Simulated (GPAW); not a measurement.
# BaOsO3: cost and accuracy of all numerical settings together

Wanted: the cheapest choice of all numerical settings together that holds the magnetic results of BaOsO3.

Program: GPAW 26.7.0. Level of theory: PBE with U = 1.5 eV on Os d; plane waves with GPAW's PAW setups, scalar-relativistic. Results are calculated unless marked as measured.

**1. Set-up**

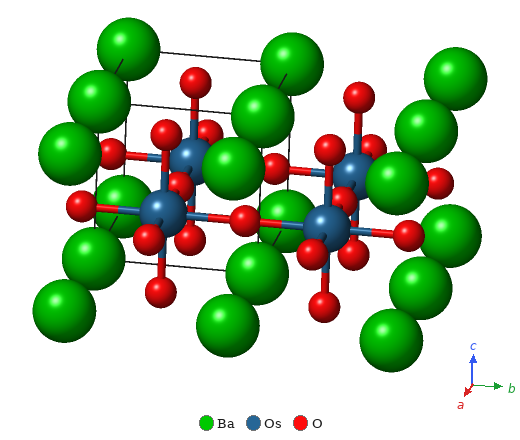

The starting structure, seen slightly off an axis (barium green, osmium blue, oxygen red). 2×2×1 cells are drawn. Some periodic images of atoms are drawn too.

The cell comes from a database of computed structures and need not be the stable phase.

**2. Rung 1 (280 eV, mesh 2×2×2), start ferro +**

Several settings change at once from rung to rung, from a quick look to a careful run; the headings and inputs name them.

The input, order1.py:

```python
import json
import numpy as np
from ase import Atoms
from ase.parallel import paropen, parprint
from gpaw import GPAW

atoms = Atoms(['Ba', 'Os', 'O', 'O', 'O'],
    cell=[[4.06423, 0.0, 0.0],
         [0.0, 4.06423, 0.0],
         [0.0, 0.0, 4.06423]],
    scaled_positions=[[0.0, 0.0, 0.0],
         [0.5, 0.5, 0.5],
         [0.0, 0.5, 0.5],
         [0.5, 0.0, 0.5],
         [0.5, 0.5, 0.0]],
    pbc=True,
    magmoms=[0.0, 2.0, 0.0, 0.0, 0.0])
atoms.calc = GPAW(mode={'name': 'pw', 'ecut': 280},
    xc='PBE',
    kpts={'size': (2, 2, 2), 'gamma': True},
    occupations={'name': 'fermi-dirac', 'width': 0.2},
    convergence={'density': 1e-05, 'energy': 1e-05},
    maxiter=200,
    mixer={'name': 'pulay', 'beta': 0.02, 'nmaxold': 8, 'weight': 50},
    setups={'Os': ':d,1.5'},
    symmetry={'tolerance': 1e-4},
    txt='order1.txt')
e = atoms.get_potential_energy(force_consistent=True)
res = {'free_energy': e, 'energy_sigma0': atoms.get_potential_energy(), 'fermi_energy': atoms.calc.get_fermi_level()}
res['moments'] = atoms.get_magnetic_moments().tolist()
res['total'] = atoms.get_magnetic_moment()
parprint('site moments (muB):', np.round(res['moments'], 3))
parprint(f"total moment: {res['total']:.3f} muB")
parprint(f'free energy: {e:.6f} eV')
atoms.calc.write('order1.gpw')
with paropen('results.json', 'w') as f:
    json.dump(res, f)
```

Launch:

```sh
$ OMP_NUM_THREADS=1 mpirun -n 2 gpaw python order1.py > order1.log
```

Numbers of over 12 decimals in the logs are rounded to 6 here.

Output:

```text
site moments (muB): [-0.004  1.884  0.111  0.111  0.111]
total moment: 2.473 muB
free energy: -7.489977 eV

--- order1.txt ---
Input parameters:
  mode=PW(ecut=280),
  convergence={'density': 1e-05, 'energy': 1e-05},
  kpts=MonkhorstPack(size=(2, 2, 2), gamma=True),
  maxiter=200,
  mixer=Pulay(name='pulay', nmaxold=8, beta=0.02, weight=50, sigma=0.015, g_ss=None),
  occupations=Occupations(name='fermi-dirac', width=0.2),
  setups={'Os': ':d,1.5'},
  symmetry=Symmetry(tolerance=0.0001),
  xc=XC(name='PBE')

Diagonalizing LCAO Hamiltonian
Converting LCAO to pw mode
   .---------.
  /|         |
 * |         |
 | |         |
 |O|   Os    |
 | .--O------.
 |/    O    /
 Ba--------*

Atoms  # Å, Bohr magnetons
|   | symbol |        x |        y |        z |    initial magnetic moments |
|---|--------|----------|----------|----------|-----------------------------|
| 0 |     Ba | 0.000000 | 0.000000 | 0.000000 | ( 0.0000,  0.0000,  0.0000) |
| 1 |     Os | 2.032115 | 2.032115 | 2.032115 | ( 0.0000,  0.0000,  2.0000) |
| 2 |      O | 0.000000 | 2.032115 | 2.032115 | ( 0.0000,  0.0000,  0.0000) |
| 3 |      O | 2.032115 | 0.000000 | 2.032115 | ( 0.0000,  0.0000,  0.0000) |
| 4 |      O | 2.032115 | 2.032115 | 0.000000 | ( 0.0000,  0.0000,  0.0000) |

Unit cell  # Å
| periodic |        x |        y |        z |  lengths |    angles |
|----------|----------|----------|----------|----------|-----------|
|      yes | 4.064230 | 0.000000 | 0.000000 | 4.064230 | 90.000000 |
|      yes | 0.000000 | 4.064230 | 0.000000 | 4.064230 | 90.000000 |
|      yes | 0.000000 | 0.000000 | 4.064230 | 4.064230 | 90.000000 |

Number of symmetries: 48

BZ-sampling:
  Number of BZ points: 8
  Number of IBZ points: 4

  Monkhorst-Pack size: [2, 2, 2]
  Monkhorst-Pack shift: [0.25, 0.25, 0.25]

Plane wave coefficients: 739
Cutoff: 280.0 eV

Spin-components: 2 (collinear spins)
Bands:           29
Projectors:      27
Spin-degeneracy: 1
Datatype:        complex128

Parallelization:
  kpt:    2
  domain: 1
  band:   1

Density:
  Valence electrons: 42.0
  Components: 2
  Grid points: [16 16 16]
  Charge: 0.0  # |e|

Potential:
  Grid points: [16 16 16]

[... setups left out ...]
Reference energy: -696324.356453  # eV

eigensolver:
  PPCG
  Converge bands: occupied
  niter=2

density mixing:
  Pulay-Mixer
  Linear mixing parameters: 0.02
  Old densities: 8
  Fourier metric: weight=50, sigma=0.015

occupation numbers:
  Fermi-Dirac:
    width: 0.2000  # eV

poisson solver:
  ecut: 2240.0  # eV

xc functional:
  name: PBE with 2 nearest neighbor stencil

convergence criteria:
- Maximum integral of absolute [dens]ity change: 1e-05 electrons / valence electron
- Maximum [total energy] change in last 3 cyles: 1e-05 eV / valence electron
- Maximum integral of absolute [eigenst]ate change: 4e-08 eV^2 / valence electron
maximum number of iterations: 200

SCF iterations
|iter     |      energy | eigst |  dens |  magmom |
|---------|-------------|-------|-------|---------|
|iter:   1|       0s |   -8.233152 | +0.10 |       |  +2.0115|
|iter:   2|       0s |   -8.256484 | -1.53 | -0.96 |  +2.0184|
|iter:   3|       0s |   -7.548027 | -1.71 | -0.97 |  +2.1099|
|iter:   4|       1s |   -7.465288 | -2.30 | -1.15 |  +2.1616|
|iter:   5|       1s |   -9.284949 | -0.79 | -1.25 |  +2.3163|
|iter:   6|       1s |   -7.422254 | -1.03 | -1.15 |  +2.3536|
|iter:   7|       2s |   -7.428559 | -3.21 | -1.62 |  +2.3747|
|iter:   8|       2s |   -7.399878 | -2.39 | -1.69 |  +2.4417|
|iter:   9|       2s |   -7.399161 | -4.12 | -2.28 |  +2.4430|
|iter:  10|       3s |   -7.400308 | -3.78 | -2.28 |  +2.4627|
|iter:  11|       3s |   -7.399389 | -4.10 | -2.60 |  +2.4608|
|iter:  12|       3s |   -7.399202 | -4.88 | -2.62 |  +2.4596|
|iter:  13|       3s |   -7.401289 | -4.45 | -2.66 |  +2.4733|
|iter:  14|       4s |   -7.401177 | -5.66 | -3.23 |  +2.4725|
|iter:  15|       4s |   -7.401235c| -6.75 | -3.34 |  +2.4726|
|iter:  16|       4s |   -7.401424c| -5.75 | -3.44 |  +2.4733|
|iter:  17|       5s |   -7.401416c| -7.46c| -4.16 |  +2.4731|
|iter:  18|       5s |   -7.401414c| -8.02c| -4.27 |  +2.4731|
|iter:  19|       5s |   -7.401399c| -7.69c| -4.32 |  +2.4727|
|iter:  20|       5s |   -7.401400c| -8.56c| -5.08c|  +2.4727|

Converged in 20 steps
Energy contributions relative to reference atoms: (reference = -696324.356453)

Energy contributions:
  Kinetic:         -58.475944
  Coulomb:          81.621227
  Zero:             -0.654771
  External:          0.000000
  Xc:              -29.803333
  Entropy:          -0.177156
  Spinorbit:         0.000000
  ----------------------------
  Free energy:      -7.489977
  Extrapolated:     -7.401400

dipole moment: (-36.359008, -36.359008, -36.359008)  # |e|*Ang

Total magnetic moment: (0.000000, 0.000000, 2.472653)

Local magnetic moments
|        x |        y |         z |
|----------|----------|-----------|
| 0.000000 | 0.000000 | -0.003902 |  # Ba   0
| 0.000000 | 0.000000 |  1.883602 |  # Os   1
| 0.000000 | 0.000000 |  0.110577 |  # O    2
| 0.000000 | 0.000000 |  0.110577 |  # O    3
| 0.000000 | 0.000000 |  0.110577 |  # O    4

Fermi level: 10.529
Eigenvalues  # (at kpt = [0.000, 0.000, 0.000])
| band index |      eig [eV] | occ [0-1] |      eig [eV] | occ [0-1] |
|------------|---------------|-----------|---------------|-----------|
|          0 |       -36.898 |     1.000 |       -35.566 |     1.000 |
|        ... |               |           |               |           |
|         15 |         6.578 |     1.000 |         7.102 |     1.000 |
|         16 |         6.758 |     1.000 |         8.113 |     1.000 |
|         17 |         6.758 |     1.000 |         8.113 |     1.000 |
|         18 |         6.758 |     1.000 |         8.113 |     1.000 |
|         19 |         7.856 |     1.000 |         8.640 |     1.000 |
|         20 |         7.856 |     1.000 |         8.640 |     1.000 |
|         21 |         7.856 |     1.000 |         8.640 |     1.000 |
|         22 |         9.888 |     0.961 |        11.872 |     0.001 |
|         23 |         9.888 |     0.961 |        11.872 |     0.001 |
|         24 |        13.153 |     0.000 |        13.210 |     0.000 |
|         25 |        13.153 |     0.000 |        13.210 |     0.000 |
|         26 |        13.471 |     0.000 |        13.812 |     0.000 |
|         27 |        16.667 |     0.000 |        16.823 |     0.000 |
|         28 |        16.667 |     0.000 |        16.823 |     0.000 |

No gap
No difference between direct/indirect transitions
```

Wall time 8.9 s (2 MPI ranks of Arm Neoverse V1, shared host); peak memory 0.32 GiB; 18 s of CPU time.

Spin moment in the augmentation sphere by atom:

| atom | spin moment in the augmentation sphere (μB) |
| --- | --- |
| Ba1 | 0.00 |
| Os2 | 1.88 |
| O3 | 0.11 |
| O4 | 0.11 |
| O5 | 0.11 |

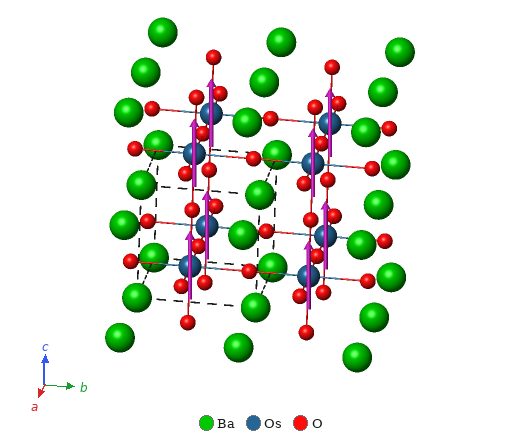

Spin moment in the augmentation sphere as arrows, the longest 1.88 μB. Up and down stand for the sign. Arrows give size and sign along the axis of quantisation, drawn up and down the page. 2×2×2 cells are drawn. Some periodic images of atoms are drawn too.

This step gave:

```yaml
magnetization: 2.473 μB
final_state: ferromagnetic
```

After 20 cycles the largest moment stands at 1.88 μB.

**3. Rung 2 (380 eV, mesh 4×4×4), start ferro +**

order1.py is the script of step 2 with these lines changed:

```diff
@@ -17,6 +17,6 @@
     magmoms=[0.0, 2.0, 0.0, 0.0, 0.0])
-atoms.calc = GPAW(mode={'name': 'pw', 'ecut': 280},
+atoms.calc = GPAW(mode={'name': 'pw', 'ecut': 380},
     xc='PBE',
-    kpts={'size': (2, 2, 2), 'gamma': True},
-    occupations={'name': 'fermi-dirac', 'width': 0.2},
+    kpts={'size': (4, 4, 4), 'gamma': True},
+    occupations={'name': 'fermi-dirac', 'width': 0.15},
     convergence={'density': 1e-05, 'energy': 1e-05},
```

Output:

```text
site moments (muB): [0.005 1.08  0.099 0.099 0.099]
total moment: 1.609 muB
free energy: -28.420640 eV

--- order1.txt ---
Input parameters:
  mode=PW(ecut=380),
  convergence={'density': 1e-05, 'energy': 1e-05},
  kpts=MonkhorstPack(size=(4, 4, 4), gamma=True),
  maxiter=200,
  mixer=Pulay(name='pulay', nmaxold=8, beta=0.02, weight=50, sigma=0.015, g_ss=None),
  occupations=Occupations(name='fermi-dirac', width=0.15),
  setups={'Os': ':d,1.5'},
  symmetry=Symmetry(tolerance=0.0001),
  xc=XC(name='PBE')

Diagonalizing LCAO Hamiltonian
Converting LCAO to pw mode
   .---------.
  /|         |
 * |         |
 | |         |
 |O|   Os    |
 | .--O------.
 |/    O    /
 Ba--------*

Atoms  # Å, Bohr magnetons
|   | symbol |        x |        y |        z |    initial magnetic moments |
|---|--------|----------|----------|----------|-----------------------------|
| 0 |     Ba | 0.000000 | 0.000000 | 0.000000 | ( 0.0000,  0.0000,  0.0000) |
| 1 |     Os | 2.032115 | 2.032115 | 2.032115 | ( 0.0000,  0.0000,  2.0000) |
| 2 |      O | 0.000000 | 2.032115 | 2.032115 | ( 0.0000,  0.0000,  0.0000) |
| 3 |      O | 2.032115 | 0.000000 | 2.032115 | ( 0.0000,  0.0000,  0.0000) |
| 4 |      O | 2.032115 | 2.032115 | 0.000000 | ( 0.0000,  0.0000,  0.0000) |

Number of symmetries: 48

BZ-sampling:
  Number of BZ points: 64
  Number of IBZ points: 10

  Monkhorst-Pack size: [4, 4, 4]
  Monkhorst-Pack shift: [0.125, 0.125, 0.125]

Plane wave coefficients: 1141
Cutoff: 380.0 eV

Spin-components: 2 (collinear spins)
Bands:           29
Projectors:      27
Spin-degeneracy: 1
Datatype:        complex128

Parallelization:
  kpt:    2
[...]
|iter:  32|      19s |  -28.343304c| -7.93c| -4.89 |  +1.6089|
|iter:  33|      20s |  -28.343298c| -8.29c| -5.12c|  +1.6087|

Converged in 33 steps
Energy contributions relative to reference atoms: (reference = -696324.356453)

Energy contributions:
  Kinetic:          -2.518808
  Coulomb:           9.871626
  Zero:             -0.814723
  External:          0.000000
  Xc:              -34.804051
  Entropy:          -0.154685
  Spinorbit:         0.000000
  ----------------------------
  Free energy:     -28.420640
  Extrapolated:    -28.343298

dipole moment: (-36.116705, -36.116705, -36.116705)  # |e|*Ang

Total magnetic moment: (0.000000, 0.000000, 1.608742)

Local magnetic moments
|        x |        y |        z |
|----------|----------|----------|
| 0.000000 | 0.000000 | 0.004651 |  # Ba   0
| 0.000000 | 0.000000 | 1.080251 |  # Os   1
| 0.000000 | 0.000000 | 0.098652 |  # O    2
| 0.000000 | 0.000000 | 0.098652 |  # O    3
| 0.000000 | 0.000000 | 0.098652 |  # O    4

Fermi level: 10.194
Eigenvalues  # (at kpt = [0.000, 0.000, 0.000])
| band index |      eig [eV] | occ [0-1] |      eig [eV] | occ [0-1] |
|------------|---------------|-----------|---------------|-----------|
|          0 |       -36.933 |     1.000 |       -36.190 |     1.000 |
|        ... |               |           |               |           |
|         14 |         6.506 |     1.000 |         6.967 |     1.000 |
|         15 |         6.506 |     1.000 |         6.967 |     1.000 |
|         16 |         6.672 |     1.000 |         7.665 |     1.000 |
|         17 |         6.672 |     1.000 |         7.665 |     1.000 |
[...]
|         25 |        13.100 |     0.000 |        13.172 |     0.000 |
|         26 |        13.873 |     0.000 |        14.135 |     0.000 |
|         27 |        16.593 |     0.000 |        16.704 |     0.000 |
|         28 |        18.848 |     0.000 |        16.704 |     0.000 |

No gap
No difference between direct/indirect transitions
```

Run time: 23 s. Hardware: 2 MPI ranks; peak memory 0.35 GiB.

Spin moment in the augmentation sphere by atom:

| atom | spin moment in the augmentation sphere (μB) |
| --- | --- |
| Ba1 | 0.00 |
| Os2 | 1.08 |
| O3 | 0.10 |
| O4 | 0.10 |
| O5 | 0.10 |

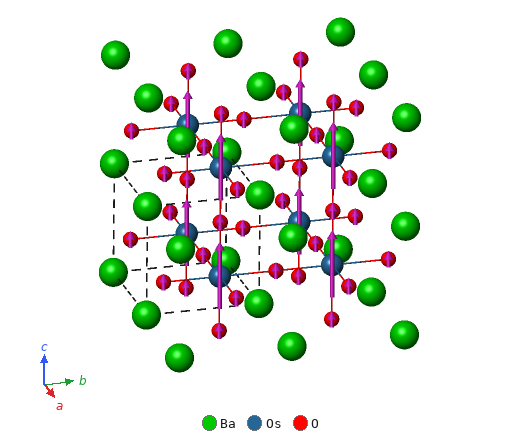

Spin moment in the augmentation sphere as arrows, the longest 1.08 μB. Up and down stand for the sign. Arrows give size and sign along the axis of quantisation, drawn up and down the page. Each arrow also spans its atom, so small moments look longer than they are. 2×2×2 cells are drawn. Some periodic images of atoms are drawn too.

This step gave:

| Quantity | Value |
| --- | --- |
| magnetization | 1.609 μB |
| final state | ferromagnetic |

The largest moment moves by -0.80 μB from rung 1, at 2.6 times its CPU time.

**4. Rung 3 (500 eV, mesh 4×4×4), start ferro +**

order1.py is the script of step 3 with these lines changed:

```diff
@@ -17,6 +17,6 @@
     magmoms=[0.0, 2.0, 0.0, 0.0, 0.0])
-atoms.calc = GPAW(mode={'name': 'pw', 'ecut': 380},
+atoms.calc = GPAW(mode={'name': 'pw', 'ecut': 500},
     xc='PBE',
     kpts={'size': (4, 4, 4), 'gamma': True},
-    occupations={'name': 'fermi-dirac', 'width': 0.15},
+    occupations={'name': 'fermi-dirac', 'width': 0.1},
     convergence={'density': 1e-05, 'energy': 1e-05},
```

Output:

```text
site moments (muB): [0.005 1.222 0.113 0.113 0.113]
total moment: 1.822 muB
free energy: -34.392042 eV

--- order1.txt ---
Input parameters:
  mode=PW(ecut=500),
  convergence={'density': 1e-05, 'energy': 1e-05},
  kpts=MonkhorstPack(size=(4, 4, 4), gamma=True),
  maxiter=200,
  mixer=Pulay(name='pulay', nmaxold=8, beta=0.02, weight=50, sigma=0.015, g_ss=None),
  occupations=Occupations(name='fermi-dirac', width=0.1),
[...]
|         16 |         6.630 |     1.000 |         7.644 |     1.000 |
|         17 |         6.630 |     1.000 |         7.644 |     1.000 |
[...]
|         25 |        13.087 |     0.000 |        13.165 |     0.000 |
|         26 |        13.974 |     0.000 |        14.270 |     0.000 |
|         27 |        16.552 |     0.000 |        16.678 |     0.000 |
|         28 |        18.810 |     0.000 |        16.678 |     0.000 |

No gap
No difference between direct/indirect transitions

[key lines of the parts left out:]
Free energy:     -34.392042
Converged in 24 steps
dipole moment: (-36.014055, -36.014055, -36.014055)  # |e|*Ang
Fermi level: 10.157
```

Wall time 28 s (2 MPI ranks); peak memory 0.37 GiB.

Read from the output:

| Property | Result |
| --- | --- |
| magnetization | 1.822 μB |
| final state | ferromagnetic |
| largest moment | 1.222 μB |

The largest moment moves by +0.14 μB from rung 2, at 1.2 times its CPU time.

**5. Rung 4 (700 eV, mesh 6×6×6), start ferro +**

order1.py is the script of step 4 with these lines changed:

```diff
@@ -17,6 +17,6 @@
     magmoms=[0.0, 2.0, 0.0, 0.0, 0.0])
-atoms.calc = GPAW(mode={'name': 'pw', 'ecut': 500},
+atoms.calc = GPAW(mode={'name': 'pw', 'ecut': 700},
     xc='PBE',
-    kpts={'size': (4, 4, 4), 'gamma': True},
-    occupations={'name': 'fermi-dirac', 'width': 0.1},
+    kpts={'size': (6, 6, 6), 'gamma': True},
+    occupations={'name': 'fermi-dirac', 'width': 0.05},
     convergence={'density': 1e-05, 'energy': 1e-05},
```

Output:

```text
site moments (muB): [0.006 1.343 0.125 0.125 0.125]
total moment: 2.001 muB
free energy: -35.682127 eV

--- order1.txt ---
Input parameters:
  mode=PW(ecut=700),
  convergence={'density': 1e-05, 'energy': 1e-05},
  kpts=MonkhorstPack(size=(6, 6, 6), gamma=True),
  maxiter=200,
  mixer=Pulay(name='pulay', nmaxold=8, beta=0.02, weight=50, sigma=0.015, g_ss=None),
  occupations=Occupations(name='fermi-dirac', width=0.05),
[...]
|         16 |         6.618 |     1.000 |         7.626 |     1.000 |
|         17 |         6.618 |     1.000 |         7.626 |     1.000 |
[...]
|         25 |        13.086 |     0.000 |        13.169 |     0.000 |
|         26 |        13.980 |     0.000 |        14.303 |     0.000 |
|         27 |        16.546 |     0.000 |        16.684 |     0.000 |
|         28 |        18.791 |     0.000 |        16.684 |     0.000 |

No gap
No difference between direct/indirect transitions

[key lines of the parts left out:]
Free energy:     -35.682127
Converged in 29 steps
dipole moment: (-35.982751, -35.982751, -35.982751)  # |e|*Ang
Fermi level: 10.385
```

Run time: 67 s. Hardware: 2 MPI ranks; peak memory 0.45 GiB.

This step gave:

* magnetization: 2.001 μB
* final state: ferromagnetic
* largest moment: 1.343 μB

The largest moment moves by +0.12 μB from rung 3, at 2.4 times its CPU time.

**6. Side by side**

Ladder, by row:

| rung | cutoff (eV) | mesh | smearing (eV) | state from the first start | moment, first (μB) | CPU time (s) |
| --- | --- | --- | --- | --- | --- | --- |
| 1 | 280 | 2x2x2 | 0.2 | ferromagnetic | 1.884 | 17.68 |
| 2 | 380 | 4x4x4 | 0.15 | ferromagnetic | 1.08 | 46.11 |
| 3 | 500 | 4x4x4 | 0.1 | ferromagnetic | 1.222 | 55.59 |
| 4 | 700 | 6x6x6 | 0.05 | ferromagnetic | 1.343 | 133.5 |

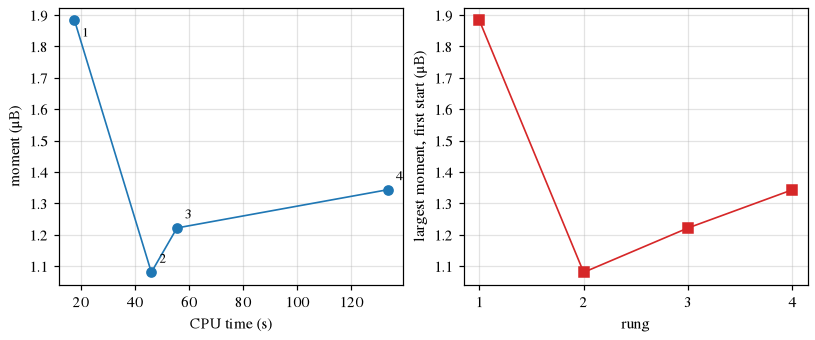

Result against cost, rungs numbered as in the table, and the moment by rung.

**7. What came out**

```yaml
range_of_the_moment_in_the_table_first_start: 1.08 to 1.88 μB
range_of_cpu_time: 18 s to 2.2 min
```

In words: Only the last rung can serve as the reference, and the rung before it is still 0.12 μB away, so convergence is not shown. Only the parallel start was run, so no other order was compared.

[Logs and program files are shortened in this print: banners, set-up blocks, solver, clock and traceback lines can be left out without a mark of their own.]

[Logs are printed without paths, hosts, clocks, repeated set-up lines and the standing remarks that a program may print on its own settings, such as how far it seeks lower states.]

[Hosts, paths, dates, database ids (printed as entryN), source tags and the programs' standing remarks are cut or masked in the printed files.]

[Where a cell is said to come from a database of computed structures, the database is the Materials Project.]
